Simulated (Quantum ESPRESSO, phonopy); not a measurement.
# SiC: B_T against temperature, fitted and tested on a withheld row

System: SiC, 1 Si and 1 C in the cell, space group F-43m. Cell as run: a = 3.096, b = 3.096, c = 3.096 Å, angles 60.0, 60.0, 60.0°, 2 atoms. From the study “SiC (F-43m): phonons against volume”.

Method: DFT PBE, scalar-relativistic, plane waves, GBRV ultrasoft pseudopotentials (Quantum ESPRESSO 7.5). Settings shared by all rows: cutoff 45 Ry.

Phonopy-qha, vinet fit of F(V) at each temperature; no electronic free energy.

Results; the value marked ? is withheld:

| temperature (K) | B_T (GPa) |
| --- | --- |
| 100 | 208.14 |
| 150 | 208.01 |
| 200 | 207.75 |
| 250 | 207.37 |
| 300 | ? |
| 350 | 206.34 |
| 400 | 205.75 |
| 450 | 205.13 |
| 500 | 204.48 |
| 550 | 203.81 |
| 600 | 203.14 |
| 650 | 202.45 |
| 700 | 201.76 |
| 750 | 201.06 |
| 800 | 200.37 |
| 850 | 199.66 |
| 900 | 198.96 |
| 950 | 198.25 |
| 1000 | 197.55 |
| 1050 | 196.84 |
| 1100 | 196.13 |
| 1150 | 195.42 |
| 1200 | 194.72 |
| 1250 | 194.01 |

Q: Fit the rows given and predict the B_T at temperature = 300 K.

**Law.** Once most modes are excited, both the growth of the volume and the vibrations' own part of the curvature go almost in proportion to T, so B_T is close to a straight line. Only rows from 300 K up are used. In symbols, B_T = c0 + c1 τ, τ = T/100 K, with B_T in GPa.

**Fit.** Least squares on 19 rows: the means are 8 for τ and 200.307 for the value; the sums about the means are Sxx = 142.5 and Sxy = -197.045. So c1 = Sxy/Sxx = -1.3828 and c0 = 200.307 − c1 × 8 = 211.369.

| temperature (K) | τ | computed | fit | computed − fit |
| --- | --- | --- | --- | --- |
| 350 | 3.5 | 206.34 | 206.529 | -0.189 |
| 400 | 4 | 205.75 | 205.838 | -0.088 |
| 450 | 4.5 | 205.13 | 205.146 | -0.016 |
| 500 | 5 | 204.48 | 204.455 | 0.025 |
| 550 | 5.5 | 203.81 | 203.764 | 0.046 |
| 600 | 6 | 203.14 | 203.072 | 0.068 |
| 650 | 6.5 | 202.45 | 202.381 | 0.069 |
| 700 | 7 | 201.76 | 201.689 | 0.071 |
| 750 | 7.5 | 201.06 | 200.998 | 0.062 |
| 800 | 8 | 200.37 | 200.307 | 0.063 |
| 850 | 8.5 | 199.66 | 199.615 | 0.045 |
| 900 | 9 | 198.96 | 198.924 | 0.036 |
| 950 | 9.5 | 198.25 | 198.232 | 0.018 |
| 1000 | 10 | 197.55 | 197.541 | 0.009 |
| 1050 | 10.5 | 196.84 | 196.850 | -0.010 |
| 1100 | 11 | 196.13 | 196.158 | -0.028 |
| 1150 | 11.5 | 195.42 | 195.467 | -0.047 |
| 1200 | 12 | 194.72 | 194.775 | -0.055 |
| 1250 | 12.5 | 194.01 | 194.084 | -0.074 |

The modulus falls by 1.38 GPa for each 100 K, 0.67 % of its value at 300 K.

**Prediction.** At temperature = 300 K, τ = 3, so the law predicts 207.221 GPa. The computed value is 206.89 GPa, 0.331 below the prediction (0.2 % of it). The row lies beyond the fitted rows, so this is an extrapolation. The miss is 5 times the rms residual of the fit, 0.067.

So the prediction fails: the law follows the fitted rows but not this one.

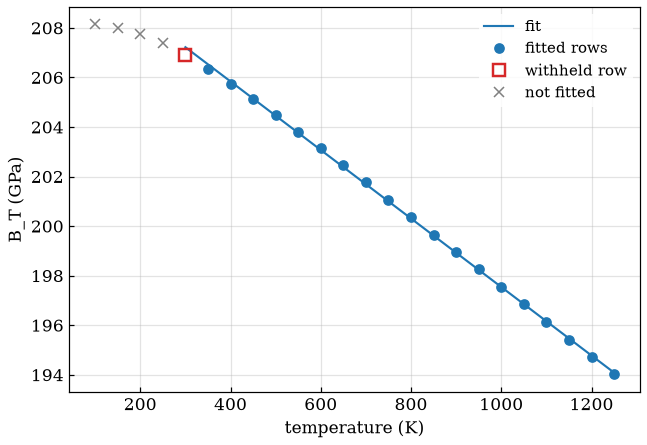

The rows, the fitted law and the withheld row.

Wall times in the study that this comes from, which may hold more runs than are used here (PBE, SiC, cutoff 45 Ry), on shared hosts:

| program | run | atoms | k-mesh | supercell | hardware | runs | wall time |
| --- | --- | --- | --- | --- | --- | --- | --- |
| Quantum ESPRESSO's pw.x | SCF | 2 | 8×8×8 | – | 4 MPI ranks of Arm Neoverse V1 | 1 | 1.7 s |
| Quantum ESPRESSO's pw.x | cell relaxation | 2 | 10×10×10 | – | 4 MPI ranks of Arm Neoverse V1 | 1 | 7.8 s |
| Quantum ESPRESSO's pw.x | SCF | 2 | 12×12×12 | – | 4 MPI ranks of Arm Neoverse V1 | 6 | 2.9 to 3.4 s each |
| Quantum ESPRESSO's ph.x | phonons by linear response | 2 | 12×12×12 | – | 4 MPI ranks of Arm Neoverse V1 | 6 | 24 to 27 s each |
| Quantum ESPRESSO's pw.x | SCF | 54 in the unit cell | 3×3×3 | 3×3×3 | 2 MPI ranks of Arm Neoverse V1 | 7 | 17 to 20 min each |

Each time is that of one step. Some steps read the files of earlier runs, which need not all be listed here.

[Hosts, paths, dates, database ids (printed as entryN), source tags and the programs' standing remarks are cut or masked in the printed files.]

[A step with changed settings may run another functional than the one named; its input shows which.]

[Pressures of single members of a volume series are the stress at the run's cutoff; with an incomplete basis they can lie off −dE/dV of the same runs, and they are not shown converged.]
